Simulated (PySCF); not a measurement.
**C₄H₁₀O: NMR shifts, electronic excitations and K edges in gas and solvents**

Aim: compute the NMR shifts, electronic excitations and K edges of C₄H₁₀O (`CC[C@H](C)O`), and see what a dielectric continuum does where one was used.

The runs use PySCF 2.14.0, with density-fitted response routines of our own; the level of theory stands in each step. All values are computed, except where a source is named. Atoms count from 0, in the outputs and in this text.

**Experimental background.**

NIST CCCBDB Release 22 (SRD 101), experimental polarizabilities reports, for the gas: polarisability 8.57 Å³.

The results are compared with them further down.

### 1 The molecule as given

15 atoms, charge 0, multiplicity 1; geometry from: GFN2-xTB. The atoms were then displaced at random by about 0.01 Å, so the start is not that level's minimum.

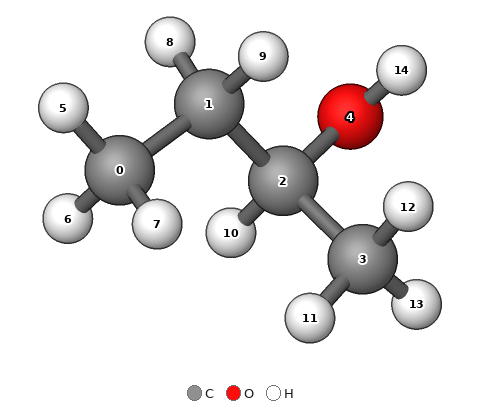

The starting geometry (carbon grey, oxygen red, hydrogen white), atoms numbered.

### 2 Optimising the geometry at PBE0-D3(BJ)/def2-SVP

What the job is given:

```
{"job": {"xc": "PBE0", "basis": "def2-SVP", "d3": "d3bj", "grid": 1, "shake": 0.01, "kind": "geom"}, "charge": 0, "multiplicity": 1}
C     -1.637080    -0.730650     0.193140
C     -0.816730     0.550210     0.059060
C      0.534190     0.306160    -0.605220
C      1.511690    -0.528740     0.281790
O      1.163860     1.529410    -0.950690
H     -2.645420    -0.451510     0.577250
H     -1.774140    -1.180520    -0.781780
H     -1.181070    -1.415290     0.859610
H     -1.345850     1.292300    -0.530570
H     -0.658840     0.992440     1.060960
H      0.398230    -0.200420    -1.548270
H      1.090080    -1.533910     0.415250
H      1.557680    -0.062190     1.258320
H      2.444170    -0.595590    -0.169280
H      1.343890     2.010940    -0.126810
```

Started as:

```console
OMP_NUM_THREADS=1 python probes_run.py task.json out
```

One launch serves the whole session: the jobs run in the order shown.

Output:

```text
step   0  E = -233.22374403  max force = 0.066669
step   1  E = -233.23012322  max force = 0.012111
step   2  E = -233.23072457  max force = 0.002581
step   3  E = -233.23092929  max force = 0.002324
step   4  E = -233.23114381  max force = 0.004532
step   5  E = -233.23128426  max force = 0.003258
step   6  E = -233.23131479  max force = 0.000894
step   7  E = -233.23132133  max force = 0.000195
optimisation converged
```

Run time: 19 s. Hardware: 1 thread of AMD EPYC 9R45, shared host; peak memory 0.49 GiB.

The steps of the relaxation:

```
step  energy from step 0 (eV)  largest force component (eV/Å)
   0                   0.0000                          3.4283
   1                  -0.1736                          0.6228
   2                  -0.1900                          0.1327
   3                  -0.1955                          0.1195
   4                  -0.2014                          0.2330
   5                  -0.2052                          0.1675
   6                  -0.2060                          0.0460
   7                  -0.2062                          0.0100
```

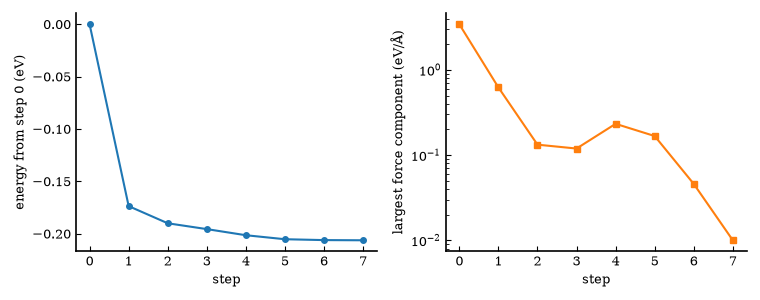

Energy and largest force along the relaxation.

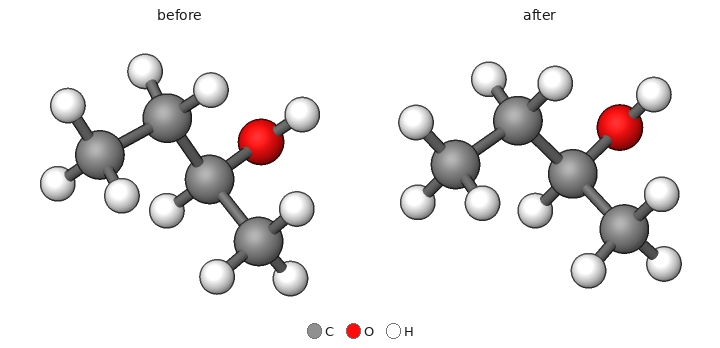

The geometry before (left) and after (right).

Distances of close pairs at the start and the end, largest changes first:

```
  bond  before (Å)  after (Å)  change (Å)
C3–H13       1.038      1.100      +0.062
 C0–H7       1.059      1.101      +0.042
 C2–C3       1.562      1.521      -0.041
C2–H10       1.079      1.105      +0.026
C3–H12       1.083      1.104      +0.021
 C0–H6       1.082      1.102      +0.020
 C1–H8       1.086      1.102      +0.017
 C0–H5       1.115      1.100      -0.014
```

The end geometry stands in the next job.

```
                         at the end point                value
  point group (found at 0.08 Å tolerance)                   C1
rotational constants (GHz, main isotopes)  7.686, 3.456, 2.650
                        dipole moment (D)                 1.58
```

### 3 Nuclear shieldings: PBE0/pcSseg-1 in chloroform

What the job is given:

```
{"job": {"kind": "nmr", "xc": "PBE0", "basis": "pcSseg-1", "solvent": "chloroform", "pop": true}, "charge": 0, "multiplicity": 1}
C     -1.561999    -0.904502     0.103970
C     -0.870925     0.441080    -0.043605
C      0.567472     0.380157    -0.552834
C      1.514756    -0.347851     0.388314
O      1.043613     1.674689    -0.847214
H     -2.609413    -0.780710     0.416958
H     -1.565986    -1.456747    -0.849791
H     -1.070415    -1.542798     0.854497
H     -1.431614     1.080092    -0.745224
H     -0.874248     0.973445     0.926876
H      0.564598    -0.146748    -1.523971
H      1.226554    -1.399088     0.536967
H      1.525706     0.138825     1.379356
H      2.537570    -0.323908    -0.015431
H      1.064405     2.168703    -0.019759
```

Method: GIAO PBE0/pcSseg-1 NMR shielding, non-relativistic, IEF-PCM chloroform.

Output:

```text
coarse grid: 11632 points
cycle   1  E = -233.2474425394  dE =  3.192e-01  |g| = 6.391e-01  |ddm| = 3.103e+00
cycle   2  E = -233.2051668222  dE =  4.228e-02  |g| = 8.184e-01  |ddm| = 1.078e+00
cycle   3  E = -233.3279066772  dE = -1.227e-01  |g| = 6.944e-02  |ddm| = 6.554e-01
cycle   4  E = -233.3287234308  dE = -8.168e-04  |g| = 2.847e-02  |ddm| = 6.455e-02
cycle   5  E = -233.3289099354  dE = -1.865e-04  |g| = 3.317e-03  |ddm| = 2.432e-02
cycle   6  E = -233.3289121847  dE = -2.249e-06  |g| = 6.617e-04  |ddm| = 3.113e-03
final grid: 109760 points
cycle   7  E = -233.3698614107  dE = -3.261e-05  |g| = 1.022e-02  |ddm| = 2.648e-02
cycle   8  E = -233.3698441148  dE =  1.730e-05  |g| = 1.391e-02  |ddm| = 1.733e-02
cycle   9  E = -233.3698844095  dE = -4.029e-05  |g| = 1.008e-03  |ddm| = 9.869e-03
cycle  10  E = -233.3698846027  dE = -1.932e-07  |g| = 1.587e-04  |ddm| = 8.189e-04
cycle  11  E = -233.3698846078  dE = -5.122e-09  |g| = 2.721e-05  |ddm| = 1.503e-04
cycle  12  E = -233.3698846080  dE = -1.581e-10  |g| = 7.987e-06  |ddm| = 3.447e-05
converged SCF energy = -233.3698846080

GIAO shielding tensors (ppm)
atom      isotropic    diamagn.    paramagn.     s11        s22        s33       span
  0 C      172.329     247.534     -75.204    163.553    167.994    185.440     21.886
  1 C      147.941     248.377    -100.436    131.178    142.443    170.201     39.023
  2 C      113.745     244.280    -130.536     87.073    103.130    151.031     63.958
  3 C      161.226     249.111     -87.885    146.735    152.080    184.863     38.128
  4 O      261.928     391.080    -129.152    244.251    260.357    281.176     36.925
  5 H       30.160      28.353       1.806     25.686     27.339     37.453     11.767
  6 H       30.469      29.727       0.742     26.389     28.255     36.764     10.375
  7 H       30.454      30.470      -0.016     25.811     29.834     35.717      9.906
  8 H       29.566      31.000      -1.434     25.103     29.176     34.418      9.315
  9 H       30.376      31.952      -1.576     27.037     29.944     34.145      7.108
 10 H       27.978      31.113      -3.136     25.153     27.610     31.170      6.017
 11 H       29.837      30.679      -0.841     24.992     29.182     35.339     10.347
 12 H       30.715      30.816      -0.101     27.811     28.743     35.591      7.780
 13 H       29.853      29.216       0.637     26.178     27.306     36.075      9.897
 14 H       31.136      32.906      -1.771     23.665     28.537     41.205     17.540
```

Wall time 6.3 s (1 thread of AMD EPYC 9R45, shared host); peak memory 0.76 GiB.

Shifts follow as δ = σ(reference) − σ, with reference shieldings (ppm) from runs at the same level and on the same kind of geometry: ¹H TMS 31.25, ¹³C TMS 185.2, ¹⁷O H2O 341.0. The references are single molecules in the same continuum, so shifts against H2O, NH3, PH3, H3PO4 or CFCl3 are not on the usual liquid scales and can be off by tens of ppm. Atoms listed in one row are averaged.

```
        atoms                        environment  σ (ppm)  δ (ppm)
           C2                 sp3 CH bonded to O    113.7     71.4
           C1                            sp3 CH2    147.9     37.2
           C3                      methyl carbon    161.2     23.9
           C0                      methyl carbon    172.3     12.8
          H10  hydrogen on an sp3 CH bonded to O    27.98     3.27
           H8             hydrogen on an sp3 CH2    29.57     1.68
H11, H12, H13        hydrogen on a methyl carbon    30.14     1.11
   H5, H6, H7        hydrogen on a methyl carbon    30.36     0.89
           H9             hydrogen on an sp3 CH2    30.38     0.87
          H14      hydrogen on an alcohol oxygen    31.14     0.11
           O4                     alcohol oxygen    261.9     79.0
```

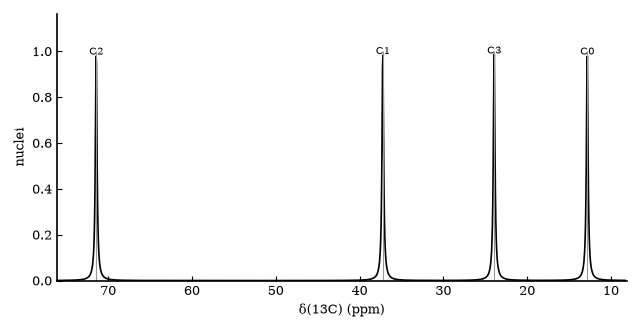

¹³C lines at the computed shifts, without couplings. Lines are broadened to a width of 0.23 ppm (Lorentzian).

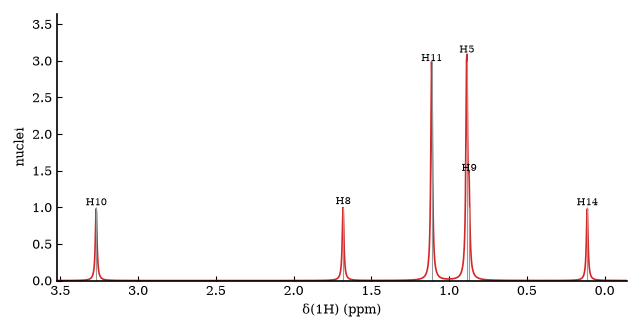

¹H lines at the computed shifts, without couplings. Lines are broadened to a width of 0.01 ppm (Lorentzian).

Charges from the same density, by scheme (e):

```
atoms  Mulliken    IAO  Hirshfeld  ESP fit
   C0     -0.30  -0.41      -0.11    -0.24
   C1     -0.27  -0.26      -0.08    -0.02
   C2      0.01   0.11       0.04     0.51
   C3     -0.27  -0.43      -0.13    -0.56
   O4     -0.47  -0.57      -0.24    -0.74
```

IAO charges:

C0 -0.41; C1 -0.26; C2 0.11; C3 -0.43; O4 -0.57; H5 0.14; H6 0.14; H7 0.13; H8 0.14; H9 0.12; H10 0.14; H11 0.14; H12 0.13; H13 0.15; H14 0.35

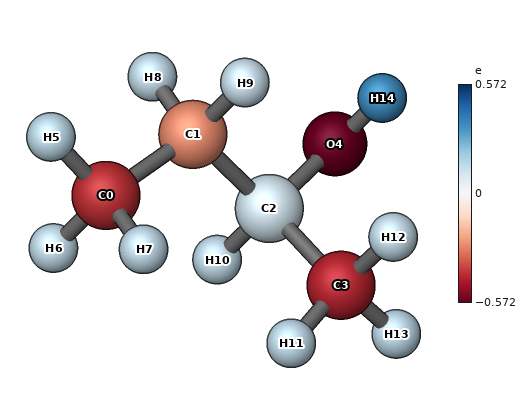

IAO charges, as colours on the atoms.

Mayer bond orders: C0–C1 1.05, C1–C2 1.01, C2–C3 1.03, C2–O4 0.91.

### 4 Nuclear shieldings: PBE0/pcSseg-1 in water

Settings changed since step 3:

```diff
@@ -1,2 +1,2 @@
-{"job": {"kind": "nmr", "xc": "PBE0", "basis": "pcSseg-1", "solvent": "chloroform", "pop": true}, "charge": 0, "multiplicity": 1}
+{"job": {"kind": "nmr", "xc": "PBE0", "basis": "pcSseg-1", "solvent": "water", "pop": false}, "charge": 0, "multiplicity": 1}
 C     -1.561999    -0.904502     0.103970
```

Method: GIAO PBE0/pcSseg-1 NMR shielding, non-relativistic, IEF-PCM water.

Output:

```text
coarse grid: 11632 points
cycle   1  E = -233.2512400958  dE =  3.155e-01  |g| = 6.348e-01  |ddm| = 3.103e+00
cycle   2  E = -233.2114045539  dE =  3.984e-02  |g| = 8.066e-01  |ddm| = 1.038e+00
cycle   3  E = -233.3302458147  dE = -1.188e-01  |g| = 6.729e-02  |ddm| = 6.285e-01
cycle   4  E = -233.3310115141  dE = -7.657e-04  |g| = 2.767e-02  |ddm| = 6.198e-02
cycle   5  E = -233.3311877335  dE = -1.762e-04  |g| = 3.069e-03  |ddm| = 2.318e-02
cycle   6  E = -233.3311896571  dE = -1.924e-06  |g| = 5.836e-04  |ddm| = 2.703e-03
final grid: 109760 points
cycle   7  E = -233.3721173435  dE = -3.280e-05  |g| = 1.015e-02  |ddm| = 2.643e-02
cycle   8  E = -233.3721009761  dE =  1.637e-05  |g| = 1.371e-02  |ddm| = 1.701e-02
cycle   9  E = -233.3721400400  dE = -3.906e-05  |g| = 9.897e-04  |ddm| = 9.569e-03
cycle  10  E = -233.3721402265  dE = -1.865e-07  |g| = 1.521e-04  |ddm| = 7.894e-04
cycle  11  E = -233.3721402313  dE = -4.744e-09  |g| = 2.510e-05  |ddm| = 1.452e-04
cycle  12  E = -233.3721402314  dE = -1.357e-10  |g| = 7.613e-06  |ddm| = 3.183e-05
converged SCF energy = -233.3721402314

GIAO shielding tensors (ppm)
atom      isotropic    diamagn.    paramagn.     s11        s22        s33       span
  0 C      172.563     247.613     -75.050    163.753    168.243    185.693     21.940
  1 C      148.222     248.341    -100.120    131.266    142.965    170.433     39.167
  2 C      113.605     244.317    -130.712     86.682    103.116    151.016     64.335
  3 C      161.551     249.123     -87.573    147.511    152.035    185.106     37.595
  4 O      265.275     391.681    -126.407    248.144    262.948    284.732     36.588
  5 H       30.162      28.356       1.806     25.680     27.336     37.469     11.789
  6 H       30.467      29.738       0.730     26.380     28.258     36.765     10.385
  7 H       30.419      30.454      -0.034     25.754     29.793     35.711      9.957
  8 H       29.634      31.054      -1.421     25.160     29.263     34.478      9.318
  9 H       30.250      31.865      -1.615     26.886     29.800     34.065      7.179
 10 H       27.972      31.159      -3.187     25.142     27.632     31.143      6.002
 11 H       29.808      30.643      -0.835     24.930     29.166     35.329     10.399
 12 H       30.596      30.733      -0.137     27.652     28.616     35.520      7.867
 13 H       29.920      29.265       0.654     26.240     27.385     36.134      9.894
 14 H       30.799      32.786      -1.987     23.256     28.073     41.067     17.810
```

Run time: 5.5 s. Hardware: 1 thread of AMD EPYC 9R45, shared host; peak memory 0.76 GiB.

This run: δ C2 71.9, C1 37.3, C3 23.9, C0 12.9, H10 3.27, H8 1.61 ppm.

### 5 Shielding tensors: WP04/pcSseg-1 in chloroform

Settings changed since step 4:

```diff
@@ -1,2 +1,2 @@
-{"job": {"kind": "nmr", "xc": "PBE0", "basis": "pcSseg-1", "solvent": "water", "pop": false}, "charge": 0, "multiplicity": 1}
+{"job": {"kind": "nmr", "xc": "WP04", "basis": "pcSseg-1", "solvent": "chloroform", "pop": false}, "charge": 0, "multiplicity": 1}
 C     -1.561999    -0.904502     0.103970
```

Level: GIAO WP04/pcSseg-1 NMR shielding, non-relativistic, IEF-PCM chloroform.

Output:

```text
coarse grid: 11632 points
cycle   1  E = -239.1236333611  dE =  2.629e-01  |g| = 9.989e-01  |ddm| = 3.214e+00
cycle   2  E = -238.9311400987  dE =  1.925e-01  |g| = 1.406e+00  |ddm| = 1.796e+00
cycle   3  E = -239.3142373422  dE = -3.831e-01  |g| = 1.410e-01  |ddm| = 1.238e+00
cycle   4  E = -239.3175615894  dE = -3.324e-03  |g| = 5.438e-02  |ddm| = 1.249e-01
cycle   5  E = -239.3182651541  dE = -7.036e-04  |g| = 5.581e-03  |ddm| = 4.414e-02
cycle   6  E = -239.3182711733  dE = -6.019e-06  |g| = 1.536e-03  |ddm| = 5.505e-03
final grid: 109760 points
cycle   7  E = -239.3787378541  dE = -5.987e-05  |g| = 1.033e-02  |ddm| = 3.481e-02
cycle   8  E = -239.3787119359  dE =  2.592e-05  |g| = 1.511e-02  |ddm| = 1.808e-02
cycle   9  E = -239.3787625998  dE = -5.066e-05  |g| = 1.393e-03  |ddm| = 1.073e-02
cycle  10  E = -239.3787629429  dE = -3.430e-07  |g| = 2.218e-04  |ddm| = 1.054e-03
cycle  11  E = -239.3787629524  dE = -9.507e-09  |g| = 3.559e-05  |ddm| = 1.845e-04
cycle  12  E = -239.3787629526  dE = -2.322e-10  |g| = 1.495e-05  |ddm| = 3.931e-05
converged SCF energy = -239.3787629526

GIAO shielding tensors (ppm)
atom      isotropic    diamagn.    paramagn.     s11        s22        s33       span
  0 C      158.273     248.392     -90.119    149.753    153.648    171.418     21.666
  1 C      135.432     250.015    -114.583    118.619    130.880    156.797     38.177
  2 C       98.932     246.406    -147.473     70.859     89.316    136.623     65.764
  3 C      148.429     249.942    -101.512    135.499    138.894    170.895     35.397
  4 O      254.197     393.101    -138.905    231.590    250.501    280.499     48.909
  5 H       30.512      28.476       2.036     26.515     27.865     37.156     10.640
  6 H       30.739      30.531       0.208     27.029     28.749     36.438      9.408
  7 H       30.720      31.648      -0.928     26.454     30.193     35.513      9.059
  8 H       29.934      31.361      -1.427     25.833     29.668     34.302      8.469
  9 H       30.592      32.983      -2.391     27.484     30.269     34.025      6.541
 10 H       28.362      31.984      -3.622     25.756     28.140     31.190      5.434
 11 H       30.202      31.833      -1.631     25.764     29.615     35.227      9.463
 12 H       30.879      31.740      -0.861     28.233     29.083     35.321      7.088
 13 H       30.191      29.355       0.837     26.839     27.889     35.847      9.008
 14 H       31.117      33.133      -2.015     23.795     28.616     40.941     17.146
```

Wall time 5.6 s (1 thread of AMD EPYC 9R45, shared host); peak memory 0.78 GiB.

Key values: δ C2 74.2, C1 37.7, C3 24.7, C0 14.8, H10 3.19, H8 1.61 ppm.

### 6 Shielding tensors: wB97X-D/pcSseg-1 in chloroform

Settings changed since step 5:

```diff
@@ -1,2 +1,2 @@
-{"job": {"kind": "nmr", "xc": "WP04", "basis": "pcSseg-1", "solvent": "chloroform", "pop": false}, "charge": 0, "multiplicity": 1}
+{"job": {"kind": "nmr", "xc": "wB97X-D", "basis": "pcSseg-1", "solvent": "chloroform", "pop": false}, "charge": 0, "multiplicity": 1}
 C     -1.561999    -0.904502     0.103970
```

With the program's defaults for keys left out, this is: GIAO wB97X-D/pcSseg-1 NMR shielding, non-relativistic, IEF-PCM chloroform.

Output:

```text
coarse grid: 11632 points
cycle   1  E = -233.4605714245  dE =  4.739e-01  |g| = 6.161e-01  |ddm| = 3.076e+00
cycle   2  E = -233.4620191890  dE = -1.448e-03  |g| = 6.520e-01  |ddm| = 7.784e-01
cycle   3  E = -233.5310505658  dE = -6.903e-02  |g| = 4.648e-02  |ddm| = 4.100e-01
cycle   4  E = -233.5314559101  dE = -4.053e-04  |g| = 1.920e-02  |ddm| = 4.030e-02
cycle   5  E = -233.5315456125  dE = -8.970e-05  |g| = 3.473e-03  |ddm| = 1.751e-02
cycle   6  E = -233.5315488812  dE = -3.269e-06  |g| = 4.143e-04  |ddm| = 3.626e-03
final grid: 109760 points
cycle   7  E = -233.5739658096  dE = -1.909e-04  |g| = 3.613e-03  |ddm| = 3.717e-02
cycle   8  E = -233.5739694809  dE = -3.671e-06  |g| = 2.123e-03  |ddm| = 7.729e-03
cycle   9  E = -233.5739705069  dE = -1.026e-06  |g| = 5.890e-04  |ddm| = 1.973e-03
cycle  10  E = -233.5739706201  dE = -1.132e-07  |g| = 2.274e-04  |ddm| = 1.043e-03
cycle  11  E = -233.5739706295  dE = -9.338e-09  |g| = 5.468e-05  |ddm| = 2.268e-04
cycle  12  E = -233.5739706305  dE = -1.030e-09  |g| = 9.662e-06  |ddm| = 1.108e-04
cycle  13  E = -233.5739706305  dE = -4.343e-11  |g| = 3.319e-06  |ddm| = 2.583e-05
converged SCF energy = -233.5739706305

GIAO shielding tensors (ppm)
atom      isotropic    diamagn.    paramagn.     s11        s22        s33       span
  0 C      172.317     247.343     -75.027    163.677    168.305    184.968     21.291
  1 C      148.556     248.492     -99.936    131.637    143.285    170.746     39.109
  2 C      114.454     244.256    -129.803     87.334    103.693    152.334     65.000
  3 C      160.945     249.026     -88.081    147.167    151.421    184.247     37.080
  4 O      265.736     391.768    -126.032    247.870    263.560    285.779     37.908
  5 H       30.283      28.426       1.858     25.828     27.447     37.575     11.747
  6 H       30.575      29.855       0.720     26.482     28.390     36.854     10.372
  7 H       30.557      30.642      -0.085     25.904     29.946     35.822      9.918
  8 H       29.713      31.119      -1.406     25.248     29.314     34.578      9.330
  9 H       30.482      32.164      -1.682     27.137     30.047     34.263      7.125
 10 H       28.135      31.281      -3.146     25.299     27.795     31.310      6.011
 11 H       29.986      30.868      -0.882     25.179     29.321     35.458     10.280
 12 H       30.766      30.983      -0.217     27.861     28.808     35.630      7.770
 13 H       29.941      29.274       0.667     26.251     27.412     36.161      9.910
 14 H       31.181      33.027      -1.847     23.650     28.587     41.305     17.655
```

Wall time 7.4 s (1 thread of AMD EPYC 9R45, shared host); peak memory 0.75 GiB.

Key values: δ C2 70.8, C1 36.7, C3 24.3, C0 13.0, H10 3.23, H8 1.65 ppm.

### 7 Excited states and response: PBE0/def2-SVPD

Settings changed since step 6:

```diff
@@ -1,2 +1,2 @@
-{"job": {"kind": "nmr", "xc": "wB97X-D", "basis": "pcSseg-1", "solvent": "chloroform", "pop": false}, "charge": 0, "multiplicity": 1}
+{"job": {"kind": "uv", "xc": "PBE0", "basis": "def2-SVPD", "dynamic": true, "nstates": 6, "ntriplets": 0}, "charge": 0, "multiplicity": 1}
 C     -1.561999    -0.904502     0.103970
```

Level: TDDFT PBE0/def2-SVPD, vertical, gas phase, core orbitals frozen in the response.

Output:

```text
coarse grid: 11632 points
cycle   1  E = -233.1190146519  dE =  2.796e-01  |g| = 6.168e-01  |ddm| = 4.707e+00
cycle   2  E = -233.0510652442  dE =  6.795e-02  |g| = 8.680e-01  |ddm| = 1.517e+00
cycle   3  E = -233.1993180823  dE = -1.483e-01  |g| = 8.781e-02  |ddm| = 8.388e-01
cycle   4  E = -233.2007624162  dE = -1.444e-03  |g| = 3.065e-02  |ddm| = 1.254e-01
cycle   5  E = -233.2009895953  dE = -2.272e-04  |g| = 4.242e-03  |ddm| = 4.236e-02
cycle   6  E = -233.2009933701  dE = -3.775e-06  |g| = 1.211e-03  |ddm| = 9.263e-03
final grid: 109760 points
cycle   7  E = -233.2409730844  dE = -3.989e-05  |g| = 1.005e-02  |ddm| = 1.016e-01
cycle   8  E = -233.2409536809  dE =  1.940e-05  |g| = 1.397e-02  |ddm| = 2.742e-02
cycle   9  E = -233.2409961813  dE = -4.250e-05  |g| = 1.183e-03  |ddm| = 1.494e-02
cycle  10  E = -233.2409964667  dE = -2.854e-07  |g| = 2.110e-04  |ddm| = 1.453e-03
cycle  11  E = -233.2409964763  dE = -9.591e-09  |g| = 4.459e-05  |ddm| = 4.328e-04
cycle  12  E = -233.2409964768  dE = -4.781e-10  |g| = 1.353e-05  |ddm| = 1.357e-04
converged SCF energy = -233.2409964768

Static polarisability (au): isotropic 56.588, principal 51.897 56.370 61.495

Singlet excitations
state   eV       nm        f      main configurations
  1   7.0853    175.0   0.01833   H->L 0.81, H->L+1 0.16
  2   7.7380    160.2   0.00514   H->L+1 0.79, H->L 0.16
  3   8.2262    150.7   0.00944   H->L+2 0.58, H->L+3 0.38
  4   8.3789    148.0   0.01525   H-1->L 0.47, H->L+3 0.28, H->L+2 0.20
  5   8.4104    147.4   0.01348   H-1->L 0.46, H->L+3 0.31, H->L+2 0.20
  6   8.8316    140.4   0.03117   H-1->L+1 0.81, H-2->L 0.09
```

Run time: 9.5 s. Hardware: 1 thread of AMD EPYC 9R45, shared host; peak memory 0.76 GiB.

Frontier orbitals and where they lie:

```
orbital     eV                       atoms
 HOMO−3  -9.95   C0 23 %, C1 22 %, O4 21 %
 HOMO−2  -9.54   C1 24 %, C0 16 %, H8 15 %
 HOMO−1  -8.93   C2 22 %, O4 22 %, C1 13 %
   HOMO  -7.83   O4 58 %, C2 12 %, C1 10 %
   LUMO   0.65  C3 15 %, O4 14 %, H14 11 %
 LUMO+1   1.03  C0 20 %, O4 18 %, H14 12 %
 LUMO+2   1.55   H9 12 %, C3 12 %, O4 10 %
```

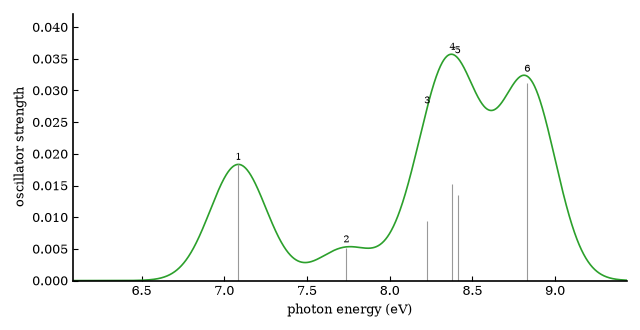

Absorption spectrum from the 6 singlet states computed; above the last one it falls off for lack of states. Lines are broadened to a width of 0.40 eV (Gaussian).

Further results of this job:

```
           property  computed  measured
  dipole moment (D)      1.71         –
polarisability (Å³)      8.39      8.57
 HOMO–LUMO gap (eV)      8.48         –
      −ε(HOMO) (eV)      7.83         –
C6 with itself (au)      1456         –
```

Measured: gas; NIST CCCBDB Release 22 (SRD 101), experimental polarizabilities.

(Continued in part 2 of 2.)
